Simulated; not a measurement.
# H_i (antibonding, by N) in Be3N2 (P6_3/mmc), charge −1, part 2 of 2

One charge state (−1) of a hydrogen interstitial in Be3N2 (P6_3/mmc), run in a cell of 120 host atoms with 1 H put in.

Plane-wave PAW DFT, PBEsol; relaxation and single points of a defect supercell at fixed charge in a uniform background.

So far: The structure; Relaxation, PBEsol.

## (3) Single point

Level of this step: plane-wave PAW DFT, PBEsol; single point of a charged defect supercell on the structure relaxed with PBEsol.

The relaxed structure is kept and the sampling changed to a 2×2×2 shifted mesh. This run also reports how far each state near the gap is spread.

The sampling is now a 2×2×2 shifted mesh.

Contents of qm1.point/input.yaml:

```yaml
crystal:
  checkpoint: "../qm1.relax.run"
  host: checkpoint
total_charge: -1
basis:
  ecutwfc: 420
  xc_grid: 2
hamiltonian:
  xc: pbesol
kpoints:
  mp_grid: { grid: [2, 2, 2], shift: [0.5, 0.5, 0.5] }
scf:
  occupations: { method: fermi_dirac, width: 0.01 }
  max_iter: 100
output:
  forces: true
  eigenvalues: true
  charged_corrections:
    epsilon: [4.54, 4.54, 5.47]
    static_epsilon: [11.71, 11.71, 32.82]
    defect_position: [0.5, 0.7713, 0.75]
  eigenstates: { localisation: true }
  populations: true
  band_densities: [{ bands: [v1, v1] }, { bands: [c1, c1] }]
  write_density: true
  write_potential: true
  volumetric_format: npy
checkpoint:
  read: "../qm1.relax.run"
  write: "../qm1.point.run"
  compress: false
  write_wavefunctions: false
  write_every: 100000
```

Started as:

```sh
$ dft run input.yaml --threads 4 --pin off --max-ram 7536MiB --backend cpu --events-out ev --progress --plain --runs-dir out
```

Numbers of over 12 decimals in the logs are rounded to 6 here.

The log of the run:

```text
[...]
crystal.checkpoint: the structure is that of <dir>, a `relax` run, at its step 26: its result, under pbesol at a charge of -1 e; 121 atoms read, 0 with a starting moment; crystal.structure_sha256 for this input is
[...]
Crystal: 121 atoms, lattice volume = 812.349 Å³
Basis set: ecut = 420 eV, 15933 PW (Γ), exchange–correlation on 144×144×144 points (8 copies of the dense FFT grid, shifted against one another)
Bands: 314, of which v1, the nominal top of the filled ones, is band 193 counted from 1 (192 counted from 0)
Symmetry: 1 space group operations
[...]
k-points: 4 of 8 (time reversal used)
[...]
Stability of the state it starts from, as read at its close in the unpolarized treatment: not read negative (Ritz values of 1 − χ₀K, real part plus size of imaginary part, from 1.2 to 1.8, by its mixing steps under no symmetry)
[...]
iter 1 solved again at ethr=2.10e-7 eV; its pass at ethr=3.10e-3 eV (dr2=8.10e-4 eV) is discarded
[...]
SCF iter   6: F=-24809.988994 eV  HF=-24809.988994 eV  |F-HF|=1.56e-9  |Δ(HF+E_count)|=   4.11e-9  Δρ=4.03e-7  dr2=2.01e-9  ethr=4.32e-12  ⟨swp⟩=20.8  Hψ=9141  notcnv=0
SCF 1 converged in 6 iterations: F = -24809.988994 eV  dr2 = 2.01e-9
[...]
SCF converged after 6 iterations
Free energy (F): -24809.988994 eV
[...]
Internal energy: -24809.988994 eV  (E = F + TS)
E sigma→0 (E₀):  -24809.988994 eV
Fermi energy:    10.103998 eV
[...]
--- Forces (eV/Å), atoms counted from 1 ---
  atom   1  Be     0.00096233     0.02282772     0.01564674
  atom   2  Be     0.00003843     0.00014238     0.00415246
  [... 36 atoms left out ...]
  atom  39  Be    -0.02914241    -0.01338020     0.00198036
  [... 8 atoms left out ...]
  atom  48  Be    -0.00081266    -0.00229806    -0.00419375
  [... 11 atoms left out ...]
  atom  60  N     -0.00101012     0.00012380     0.00626067
  [... 15 atoms left out ...]
  atom  76  Be     0.00094986    -0.00082862    -0.00311848
  [... 12 atoms left out ...]
  atom  89  N      0.00056415     0.00489521     0.00943112
  [... 4 atoms left out ...]
  atom  94  Be    -0.00614743     0.00851428    -0.00768391
  [... 2 atoms left out ...]
  atom  97  Be     0.02778593    -0.00967089     0.00086523
  [... 9 atoms left out ...]
  atom 107  Be     0.00035498    -0.00017617    -0.00483253
  [... 10 atoms left out ...]
  atom 118  N     -0.00034868     0.00110322     0.00557983
  [... 2 atoms left out ...]
  atom 121  H      0.00001803    -0.00365020    -0.01180720
  max |Σ_I F_I| component: 2.94e-5 eV/Å
[...]
F Makov-Payne    = n/a  (the rows are of the electrons' constant alone; dft place-levels tells what screens the charge)
[...]
--- Band table (eV) ---
[...]
[... further k-points left out ...]
--- Löwdin populations: 121 sites ---
  site symbol       q [e]
     0     Be      0.5233
     1     Be      0.5223
  [... 36 atoms left out ...]
    38     Be      0.5039
  [... 8 atoms left out ...]
    47     Be      0.5253
  [... 11 atoms left out ...]
    59      N      6.8582
  [... 15 atoms left out ...]
    75     Be      0.5253
  [... 12 atoms left out ...]
    88      N      6.8583
  [... 4 atoms left out ...]
    93     Be      0.5205
  [... 2 atoms left out ...]
    96     Be      0.5040
  [... 9 atoms left out ...]
   106     Be      0.5253
  [... 10 atoms left out ...]
   117      N      6.8582
  [... 2 atoms left out ...]
   120      H      1.7065
  spilling = 0.049271 (of n_electrons = 386.000000)
--- Band densities, each state counted as filled ---
  window                                       electrons  max residual (eV)  cut levels
  bands: [v1, v1]                               2.000000             1.4e-9           0
  bands: [c1, c1]                               2.000000             1.0e-5           0
```

Wall time 2.1 min (4 threads of Arm Neoverse V1, shared host); peak memory 4.7 GiB.

The column dr2 measures how far the density is from self-consistency, as an energy; F and HF (Harris–Foulkes) agree once it is small.

Under PBEsol at a 2×2×2 shifted mesh the largest force component on this structure is 0.03 eV/Å.

From eigenstates.tsv, first k-point; energies on the run's zero. The participation number counts the atoms that a state is spread over, of 121; bands count from 0.

```tsv
spin	band	energy (eV)	occupation	participation	largest share on	share
both	187	7.353	2.00	55.3	N118	0.04
both	188	7.400	2.00	63.6	N89	0.03
both	189	7.410	2.00	57.4	N90	0.03
both	190	7.463	2.00	60.0	N59	0.04
both	191	7.731	2.00	64.5	N115	0.03
both	192	8.346	2.00	12.0	H121	0.24
both	193	12.277	0.00	98.3	Be77	0.02
both	194	12.323	0.00	86.5	Be17	0.02
both	195	12.517	0.00	83.4	Be75	0.03
both	196	12.905	0.00	92.5	Be76	0.02
both	197	12.957	0.00	92.2	Be48	0.03
```

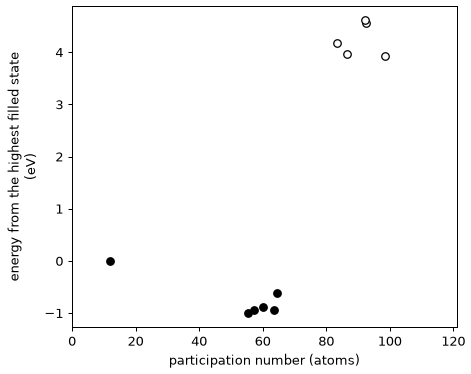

States next to the filling edge at the first k-point: energy against spread. Filled marks are occupied, open marks empty.

Under PBEsol at the first k-point of a 2×2×2 shifted mesh, the highest filled state is spread over 12 of 121 atoms, and the lowest empty one, 3.93 eV above it, is spread over 98 of 121 atoms.

Löwdin populations of the atoms near the centre, and their excess over far atoms of the same element, which can also hold differences between inequivalent host sites (the log counts sites from 0):

```tsv
atom	distance from the centre (Å)	electrons	excess
N118	1.06	6.858	0.020
H121	1.30	1.707	-
Be48	1.46	0.525	0.005
Be107	1.46	0.525	0.005
Be97	1.73	0.504	-0.016
Be94	2.03	0.521	0.000
N60	2.04	6.858	0.020
N89	2.04	6.858	0.020
```

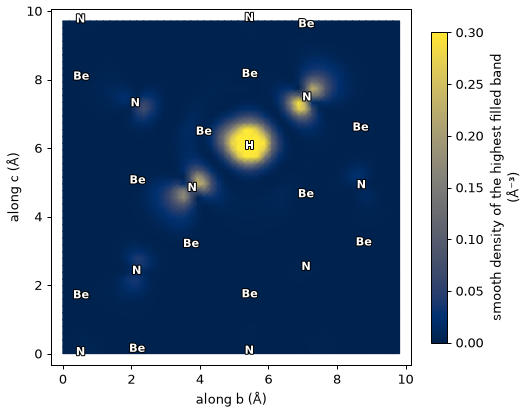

Smooth density of the highest filled band in the bc plane at fractional x = 0.500, through the centre, with atoms of Be and N and H within 0.45 Å of it.

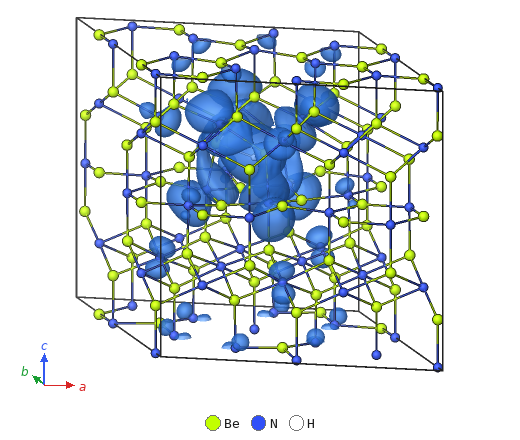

Surface of smooth density of the highest filled band = 0.0096 Å⁻³, which holds about 70 % of the integral of its size.

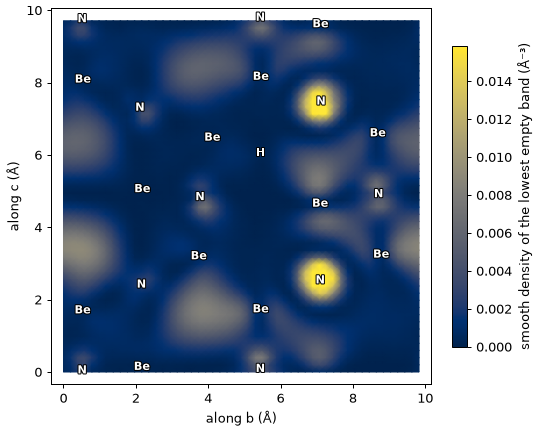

Smooth density of the lowest empty band in the bc plane at fractional x = 0.500, through the centre, with atoms of Be and N and H within 0.45 Å of it.

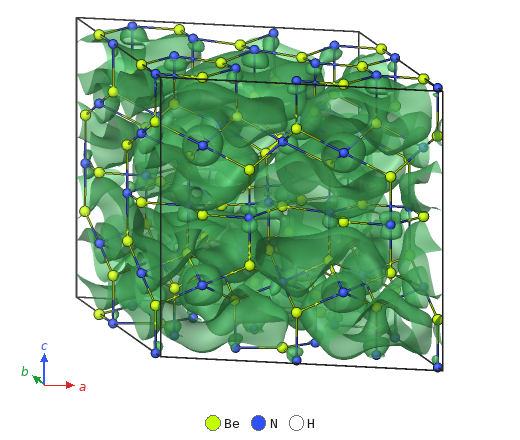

Surface of smooth density of the lowest empty band = 0.0027 Å⁻³, which holds about 70 % of the integral of its size.

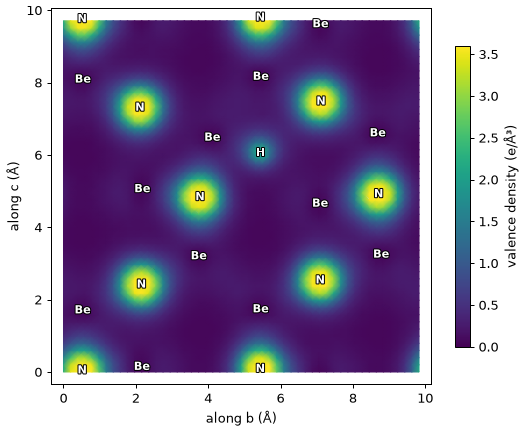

Valence density in the bc plane at fractional x = 0.500, through the centre, with atoms of Be and N and H within 0.45 Å of it. It is the smooth field of the valence electrons, not physical close to the nuclei.

From the caveats of place-levels on the PBEsol run of this state at a 2×2×2 shifted mesh, each cut to its opening words:

- charge −1: it parts from the run at its places by a charge that spreads by about 1.7 Å along one vector (1.5 Å or more is wide), by its potential at epsilon [4.54, 4.54, [...]
- charge −1: the far atoms show a dipole or second moment of the defect's charge, for which the correction takes or leaves out 3.233 eV: further moments aren't read, and [...]

## (4) What came out

| Item | Value |
| --- | --- |
| charge | −1 |
| total moment | none, the run has no spin polarisation |
| energy gained in the first finished relaxation of this state as set up | 7.74 eV, from the start as set up |
| largest displacement from the places given at the start | 1.30 Å |
| neighbours of H121 | Be 1.40, Be 1.40, Be 1.40, N 2.07, N 2.07, N 2.07, Be 2.10 Å |
| highest filled state at the first k-point | spread over 12 of 121 atoms |
| lowest empty state at the first k-point | 3.93 eV above it, spread over 98 of 121 atoms |

What this shows: At charge −1 the cell relaxes by 7.74 eV from its start (a figure that depends in part on that start) in its first finished relaxation; after the last one (PBEsol) atoms stand up to 1.30 Å from the places given at the start; at the first k-point the highest filled state is spread over 12 of 121 atoms and the lowest empty one lies 3.93 eV above it. place-levels (PBEsol) holds charge −1 at 0 μB, and puts (0/−1) at 1.21 eV (no change of the lowest state) above the valence top, with a gap of 3.25 eV. The energy fell by 7.737 eV from the randomly displaced start; against the sites as typed, H121 ends farthest off, by 1.30 Å, once the mean shift is taken out. H121 ends 1.30 Å from where it was put, so the defect's name tells the start alone. Against a neutral run at the same places, place-levels reads the difference in charge as wide (1.68 Å where it is widest against the cell, wide from 1.47 Å); the carrier so read can be that of either run. Limits: PBEsol makes the gap too small and tends to spread out bound carriers.

[Logs are printed without paths, hosts, clocks, repeated set-up lines and the standing remarks that a program may print on its own settings, such as how far it seeks lower states.]

[Hosts, paths, dates, database ids (printed as entryN), source tags and the programs' standing remarks are cut or masked in the printed files.]

[A defect's name tells the site on which it was built; relaxed atoms can leave that site.]

[For some hosts the program warned that the k-mesh of the response run may be too coarse for force constants and the static dielectric constant; such warnings are not shown here.]
